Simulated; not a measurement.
## BaTiO3: Wannier-function calculation

System: BaTiO3 (5 atoms in the cell).
Method: DFT, PBE, plane waves, PAW, no spin polarisation.

The structure derives from an entry of the Crystallography Open Database. The geometry comes from this level: r2SCAN.

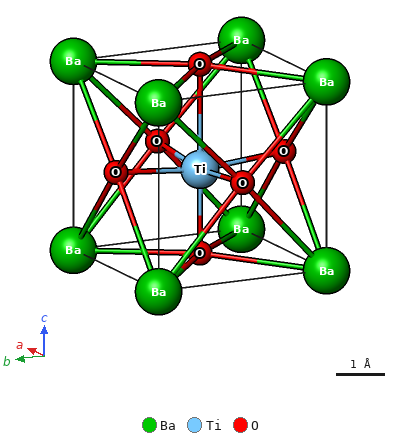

Figure 1. The structure as given in the input (ball-and-stick view of the cell of the calculation, seen at an oblique angle).

Key numbers

| quantity | value |
| --- | --- |
| outcome | converged |
| space group (tolerance 0.01 Å) | P4mm (99) |
| electrons treated | 40 |
| free energy | −10159.6032 eV |
| total spread of the Wannier functions | 8.853 Å² |
| Fermi energy | 10.299 eV |
| gap on the k-point mesh | 1.87 eV |
| hardware | 4 threads of Arm Neoverse V1, 24 GiB of memory available, shared host |
| wall time | 5.7 s (CPU time 21 s) |
| peak memory | 0.42 GiB |

Notes

Settings chosen away from the usual ones: mesh.

Input file
```yaml
crystal:
  lattice:
    - [3.9723652307, 0.0, 0.0]
    - [0.0, 3.9723652307, 0.0]
    - [0.0, 0.0, 4.1122285344]
  atoms:
    - { symbol: Ba, position: [0.0, 0.0, -0.0043576122] }
    - { symbol: Ti, position: [0.5, 0.5, 0.4775258109] }
    - { symbol: O, position: [0.5, 0.5, 0.0345450333] }
    - { symbol: O, position: [0.5, 0.0, 0.517643384] }
    - { symbol: O, position: [0.0, 0.5, 0.517643384] }
kpoints:
  mp_grid: { grid: [6, 6, 6] }
  band_path:
    path:
      - [[0.0, 0.0, 0.0], [0.0, 0.5, 0.0], [0.5, 0.5, -4.776854981831e-33], [0.0, 0.0, 0.0], [1.318329212618e-49, 0.0, 0.5], [1.318329212618e-49, 0.5, 0.5], [0.5, 0.5, 0.5], [1.318329212618e-49, 0.0, 0.5]]
      - [[0.0, 0.5, 0.0], [1.318329212618e-49, 0.5, 0.5]]
      - [[0.5, 0.5, -4.776854981831e-33], [0.5, 0.5, 0.5]]
    npoints: 10
hamiltonian:
  xc: pbe
scf:
  occupations: { method: fixed }
  n_extra_bands: 6
output:
  forces: false
  stress: false
  eigenvalues: true
  wannier:
    kmesh: [3, 3, 3]
    projections: [{ species: Ti, l: d, shell: 3 }]
    minimise: true
    write_hr: true
    conv_tol: 1.0e-08
    max_iter: 1000
  write_density: true
  write_potential: true
  elf: true
  volumetric_format: npy
```

File wannier.win
```
! dft wannier90 interface
! projections by site (counted from 0) and shell: 1 3D
! states of the run's bands (counted from 1): 21-25
! their least projectability: 0.3929
num_bands = 5
num_wann  = 5
num_iter  = 2000
conv_tol = 1e-8
conv_window = 5
guiding_centres = true
write_hr = true

begin unit_cell_cart
Ang
             3.9723652307                      0.0                      0.0
                      0.0             3.9723652307                      0.0
                      0.0                      0.0             4.1122285344
end unit_cell_cart

begin atoms_frac
Ba                       0.0                      0.0            -0.0043576122
Ti                       0.5                      0.5             0.4775258109
O                        0.5                      0.5             0.0345450333
O                        0.5                      0.0              0.517643384
O                        0.0                      0.5              0.517643384
end atoms_frac

mp_grid = 3 3 3
```

Launch command:
```bash
dft run input.yaml --threads 4 --pin off --max-ram 5529MiB --backend cpu --events-out ev --progress --plain --runs-dir out
```

What the program printed
```
scf.n_extra_bands = 6 over 20 filled bands (N_el = 40.0): the run solves 26 bands
Engine: dft, aarch64-unknown-linux-gnu
Pseudopotentials: kind: paw
Pseudopotential: Ba, paw, valence charge 10, recommended cutoff 420 eV (normal), Ba.paw
Pseudopotential: Ti, paw, valence charge 12, recommended cutoff 420 eV (normal), Ti.paw
Pseudopotential: O, paw, valence charge 6, recommended cutoff 420 eV (normal), O.paw
Functional definition: PBE
  parameter kappa = 0.804
  parameter beta = 0.06672455060314922
  exchange = pbe_x(kappa = kappa, mu = beta*pi^2/3)
  correlation = pbe_c(beta = beta)
Crystal: 5 atoms, lattice volume = 64.890 Å³
Basis set: ecut = 420 eV, 1293 PW (Γ)
Bands: 26, of which v1, the nominal top of the filled ones, is band 20 counted from 1 (19 counted from 0)
Symmetry: 8 space group operations
Space group: P4mm (ITA 99), of the structure as read, at distance tolerance 4.0e-5 Å
k-points: 40 of 216 (time reversal used)
Non-local potential: Ba, projectors of the file, l = 0: 3, l = 1: 2, l = 2: 2, l = 3: 2
Non-local potential: Ti, projectors of the file, l = 0: 3, l = 1: 2, l = 2: 3, l = 3: 1
Non-local potential: O, projectors of the file, l = 0: 2, l = 1: 2, l = 2: 1
PAW form: soft (Blöchl's): semilocal exchange-correlation on the pseudo side does not see the compensation charge
PAW one-centre angular grid: Ba, 194 points (default); XC on 64 Gauss nodes
PAW one-centre angular grid: Ti, 590 points (default); XC on 64 Gauss nodes
PAW one-centre angular grid: O, 110 points (default); XC on 64 Gauss nodes
Initial density: superposition of atomic densities (neutral atoms: chi_scale 0, normalization atom), corrected by the library's trained network
Initial wavefunctions: pseudopotential atomic-orbital guess
Functional: x = pbe(κ = 0.804, μ = 0.2195149727645171), c = pbe(β = 0.06672455060314922)
SCF iter   1: F=—  HF=-10159.602710 eV  |F-HF|=—  |Δ(HF+E_count)|=         —  Δρ=1.49e-3  dr2=8.26e-4  ethr=1.77e-3  ⟨swp⟩=4.4  Hψ=4350  notcnv=0  defer=125
preconditioner: auto → Resta (q_TF=auto, 2.517 Å⁻¹)  ε∞=5.3  [insulator: Δε(μ)=1.849 eV  Ē_g=12.519 eV  n_scr=18 (ndim 8)  ℏωp=26.1 eV  f_vac=0.000  ε∞_Penn≈5.3]
SCF iter   2: F=—  HF=-10159.603072 eV  |F-HF|=—  |Δ(HF+E_count)|=   3.62e-4  Δρ=8.29e-4  dr2=2.40e-4  ethr=2.06e-6  ⟨swp⟩=2.0  Hψ=2245  notcnv=0  defer=156
SCF iter   3: F=—  HF=-10159.603161 eV  |F-HF|=—  |Δ(HF+E_count)|=   8.88e-5  Δρ=4.36e-4  dr2=5.48e-5  ethr=6.01e-7  ⟨swp⟩=2.0  Hψ=1407  notcnv=0  defer=156
SCF iter   4: F=—  HF=-10159.603235 eV  |F-HF|=—  |Δ(HF+E_count)|=   7.42e-5  Δρ=2.03e-4  dr2=1.75e-5  ethr=1.37e-7  ⟨swp⟩=2.6  Hψ=1565  notcnv=0  defer=83
SCF iter   5: F=—  HF=-10159.603246 eV  |F-HF|=—  |Δ(HF+E_count)|=   1.11e-5  Δρ=4.60e-5  dr2=1.62e-6  ethr=4.38e-8  ⟨swp⟩=2.0  Hψ=1364  notcnv=0  defer=84
SCF iter   6: F=—  HF=-10159.603247 eV  |F-HF|=—  |Δ(HF+E_count)|=   5.09e-7  Δρ=1.61e-5  dr2=2.21e-7  ethr=4.06e-9  ⟨swp⟩=2.1  Hψ=1589  notcnv=0  defer=84
SCF iter   7: F=-10159.603247 eV  HF=-10159.603247 eV  |F-HF|=8.06e-9  |Δ(HF+E_count)|=   5.41e-8  Δρ=4.48e-6  dr2=1.33e-8  ethr=2.50e-10  ⟨swp⟩=8.8  Hψ=4526  notcnv=0
SCF 1 converged in 7 iterations: F = -10159.603247 eV  dr2 = 1.33e-8
  greatest PAW one-centre occupation: 0.999 electrons in one spin orbital (limit 2), on the Ti atom at site 1 (counted from 0), in its partial waves of l = 0
NSCF: frozen V_eff on 93 k-points
NSCF: frozen V_eff on 9 k-points
the Wannier pass solved 9 of the 27 points of its mesh, and has the states at the others by symmetry: states obtained by the crystal's operations at points that were solved too leave a residual of 3.92e-13 eV (read by the count's bands and the next), within 8.33e-6 eV
NSCF: frozen V_eff on 9 k-points
the Wannier pass solved 9 of the 27 points of its mesh, and has the states at the others by symmetry: states obtained by the crystal's operations at points that were solved too leave a residual of 2.94e-13 eV (read by the count's bands and the next), within 8.33e-6 eV
SCF converged after 7 iterations
Free energy (F): -10159.603247 eV
Harris-Foulkes:  -10159.603247 eV  (|F-HF|=8.06e-9)
Internal energy: -10159.603247 eV  (E = F + TS)
E sigma→0 (E₀):  -10159.603247 eV
Fermi energy:    10.298899 eV
--- Per-component energies (eV) ---
  E_band       = -145.995561
  E_kinetic    = 970.786301
  E_local      = -2132.950164  (includes V_loc(G=0)·N_el)
  E_nonlocal   = 203.814137
  E_hartree    = 833.997002
  E_xc         = -491.556179
  E_vxc        = -546.240300  (∫ρ·V_xc dr)
  E_paw        = -6744.837304  (= ΣΔE_a)
  E_vpaw       = -309.408661  (= ΣTr[D̂ρ^β])
  E_aug_tail   = 0.007449  (compensation charges beyond the density's cutoff)
  E_ewald      = -2798.864489
  E_smearing   = -0.000000  (= −TS)
  E_closure    = 0.000000  (closes the sum)
  Σ components = -10159.603247   (vs F -10159.603247, Δ=0.00e0)
--- Band table (eV; the first three rows and the last of 40) ---
  k-point 0: bands = ["-46.1829", "-22.5116", "-22.4058", "-22.4058", "-14.5720", "-6.6720", "-6.0714", "-5.9485", "0.2069", "0.2657", "0.2657", "7.8381", "7.9256", "7.9256", "8.7129", "8.7129", "9.0008", "9.6308", "9.8346", "9.8346", "12.1682", "12.6623", "12.6623", "14.4506", "14.6194", "15.0744"]
  k-point 1: bands = ["-46.1828", "-22.5211", "-22.4054", "-22.4054", "-14.5483", "-6.6868", "-6.0656", "-5.9421", "0.2969", "0.2969", "0.3267", "7.4169", "7.8427", "7.8427", "8.5276", "8.5276", "8.8121", "9.2140", "9.7786", "9.7786", "12.1954", "12.9807", "12.9807", "14.4473", "15.1694", "15.5163"]
  k-point 2: bands = ["-46.1825", "-22.5402", "-22.4046", "-22.4046", "-14.5000", "-6.7886", "-5.9673", "-5.9292", "0.3611", "0.3611", "0.5643", "6.6324", "7.6234", "7.6234", "8.2823", "8.2823", "8.4793", "8.5740", "9.6591", "9.6591", "12.2511", "13.5795", "13.5795", "14.4461", "16.0233", "16.4353"]
  k-point 39: bands = ["-46.1804", "-22.5430", "-22.4567", "-22.4567", "-14.3186", "-5.9629", "-5.7176", "-5.7176", "-0.4953", "-0.4953", "-0.3386", "5.8076", "6.4570", "6.4974", "7.7140", "7.7887", "7.7887", "9.9643", "9.9643", "10.2989", "14.4603", "14.4603", "14.5318", "16.6147", "16.9205", "16.9205"]
Wannier search: line search 1 of at most 1000: gauge-dependent spread (as the search counts it) 0.1529607 Å², largest recent change 3.5e-2 Å² and fall left 2.1e-5 Å² against conv_tol 1.0e-8 Å², 0 stops escaped
```

File rho_z.tsv
```
# z_ang	rho[e/angstrom^3]
# format = dft-planar-average/11
# lattice	3.972365231	0.000000000	0.000000000
# lattice	0.000000000	3.972365231	0.000000000
# lattice	0.000000000	0.000000000	4.112228534
# sites	5
# site	56	0.000000000	0.000000000	-0.017919497
# site	22	1.986182615	1.986182615	1.963695265
# site	8	1.986182615	1.986182615	0.142057072
# site	8	1.986182615	0.000000000	2.128667894
# site	8	0.000000000	1.986182615	2.128667894
0.000000	7.234170e-1
0.137074	7.546336e-1
0.274149	7.274747e-1
0.411223	6.448223e-1
0.548297	5.266682e-1
0.685371	4.050736e-1
0.822446	3.056405e-1
0.959520	2.401689e-1
1.096594	2.164010e-1
1.233669	2.506861e-1
1.370743	3.677745e-1
1.507817	5.815184e-1
1.644891	8.763797e-1
1.781966	1.192547e0
1.919040	1.436763e0
2.056114	1.531450e0
2.193189	1.446655e0
2.330263	1.202816e0
2.467337	8.739788e-1
2.604411	5.674573e-1
2.741486	3.589052e-1
2.878560	2.500187e-1
3.015634	2.081829e-1
3.152709	2.126854e-1
3.289783	2.506689e-1
3.426857	3.095706e-1
3.563931	3.788902e-1
3.701006	4.567146e-1
3.838080	5.486649e-1
3.975154	6.463006e-1
```

File v_z.tsv
```
# z_ang	v_es[eV]	v_tot[eV]
# format = dft-planar-average/11
# xc	pbe
# density_cutoff_ev	1680
# datasets	Ba=:simpson_from_first_knot:soft	Ti=:simpson_from_first_knot:soft	O=:simpson_from_first_knot:soft
# lattice	3.972365231	0.000000000	0.000000000
# lattice	0.000000000	3.972365231	0.000000000
# lattice	0.000000000	0.000000000	4.112228534
# sites	5
# site	56	0.000000000	0.000000000	-0.017919497
# site	22	1.986182615	1.986182615	1.963695265
# site	8	1.986182615	1.986182615	0.142057072
# site	8	1.986182615	0.000000000	2.128667894
# site	8	0.000000000	1.986182615	2.128667894
0.000000	7.127874e-1	-1.196506e1
0.137074	6.806131e-1	-1.198776e1
0.274149	1.436004e0	-1.096799e1
0.411223	2.874845e0	-9.013194e0
0.548297	4.767995e0	-6.428491e0
0.685371	6.895806e0	-3.517781e0
0.822446	8.843556e0	-8.425806e-1
0.959520	9.975914e0	7.848897e-1
1.096594	1.028367e1	1.297527e0
1.233669	9.829043e0	6.722679e-1
1.370743	8.899542e0	-9.773720e-1
1.507817	7.122348e0	-3.827551e0
1.644891	4.640491e0	-7.392689e0
1.781966	2.427774e0	-1.052780e1
1.919040	7.580605e-1	-1.278698e1
2.056114	-5.252439e-2	-1.385371e1
2.193189	2.479167e-1	-1.341873e1
2.330263	1.670359e0	-1.151220e1
2.467337	3.945023e0	-8.429978e0
2.604411	6.655386e0	-4.663127e0
2.741486	9.365882e0	-8.571167e-1
2.878560	1.094141e1	1.645472e0
3.015634	1.103261e1	2.081157e0
3.152709	1.039132e1	1.427435e0
3.289783	9.257882e0	1.037617e-1
3.426857	7.932006e0	-1.759515e0
3.563931	6.450098e0	-3.936646e0
3.701006	4.617829e0	-6.564388e0
3.838080	2.842808e0	-9.051082e0
3.975154	1.494216e0	-1.090330e1
```

File wannier.spreads.toml
```
omega_i_ang2 = 8.704393071996364
omega_d_ang2 = 0.020881666891125483
omega_od_ang2 = 0.1277608956885983
omega_total_ang2 = 8.853035634576088
least_projectability = 0.3929142797755315
b_vectors_match_mmn = true
n_iter = 17
converged = true
rejected_fitted_steps = 0

[[wannier]]
r = [1.986182615307718, 1.986182615488561, 1.9874607937591944]
spread = 1.5598265544206633

[[wannier]]
r = [1.986182615268752, 1.986182615391238, 1.8325040501833876]
spread = 1.5779532408018007

[[wannier]]
r = [1.9861826153025486, 1.986182615381326, 1.8325040499663137]
spread = 1.5779532414431152

[[wannier]]
r = [1.9861826153992852, 1.9861826153155824, 2.004261858302728]
spread = 2.068651298516208

[[wannier]]
r = [1.986182615250377, 1.9861826153667228, 2.004261857954644]
spread = 2.068651299394306

[[curvature_check]]
after_line_search = 8
omega_tilde_before_ang2 = 0.15293529845370402
krylov_steps = 19
lowest_ritz_value_ang2 = -0.017541532224576665
residual_ang2 = 7.963863076658946e-15
settled = true
first_negative_step = 5
curvature_along_ang2 = -0.01754153222457668
angle_rad = 0.7772480507912023
omega_tilde_after_ang2 = 0.14883450123364889
outcome = "escaped"

[[curvature_check]]
after_line_search = 17
omega_tilde_before_ang2 = 0.14864256257972377
krylov_steps = 16
lowest_ritz_value_ang2 = 0.01680165637581324
residual_ang2 = 4.3762280768749334e-11
settled = true
outcome = "no-negative-curvature"
```

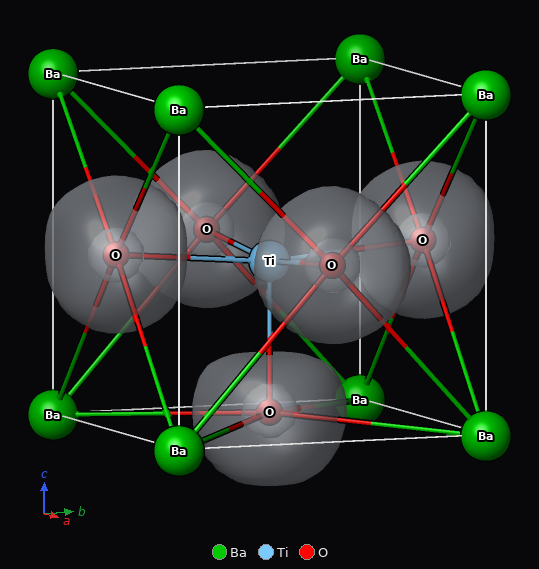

Figure 2. Isosurface of the electron localisation function at 0.65 (grey), seen slightly off an axis. Only the valence region is drawn (cores and ρ < 0.01 e/Å³ removed). Sticks mark near contacts. The outline is the cell set on symmetry axes. Along the contacts the grid gives the following. Ti–O (1.82 Å): the ELF is about 0.30 at the midpoint. Core electrons are frozen (PAW), so the fields are smoothed inside the atomic spheres.

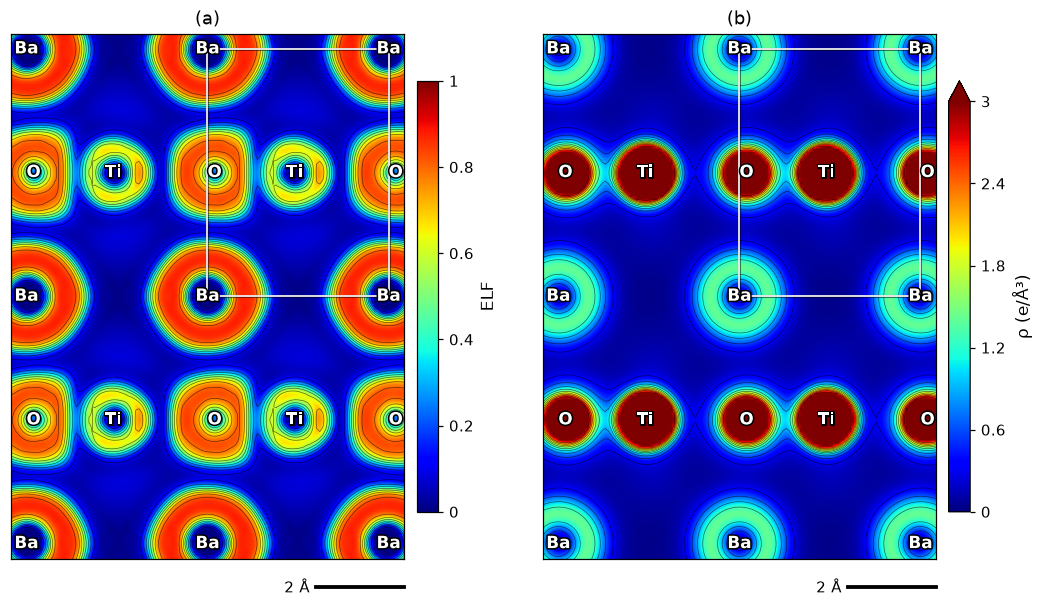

Figure 3. (a) electron localisation function; (b) valence pseudo-density on the (110) plane of the conventional cell. Atoms in the plane: Ba, Ti and O. Ti–O (1.82 Å): the density is about 1 e/Å³ at the midpoint; the ELF is about 0.30 at the midpoint. Away from the nuclei the density in this plane falls to 0.03 e/Å³ at its lowest. The strong features right at Ba and Ti lie inside the PAW spheres (semicore, d or f shells) and say nothing about bonding.

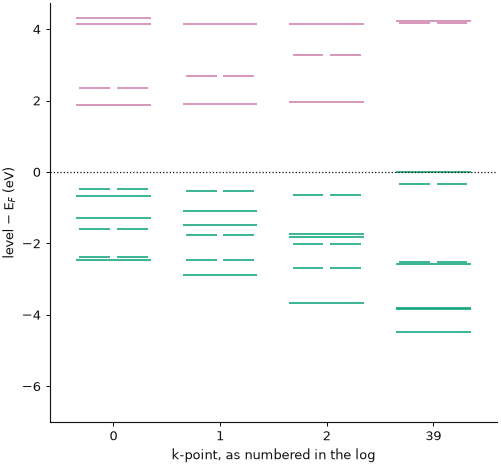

Figure 4. Kohn–Sham levels near the Fermi level (dotted) at the few k-points that the log prints; levels within 0.02 eV of each other stand side by side. Among these points the highest filled and lowest empty levels are 1.87 eV apart, which is the gap on the mesh.
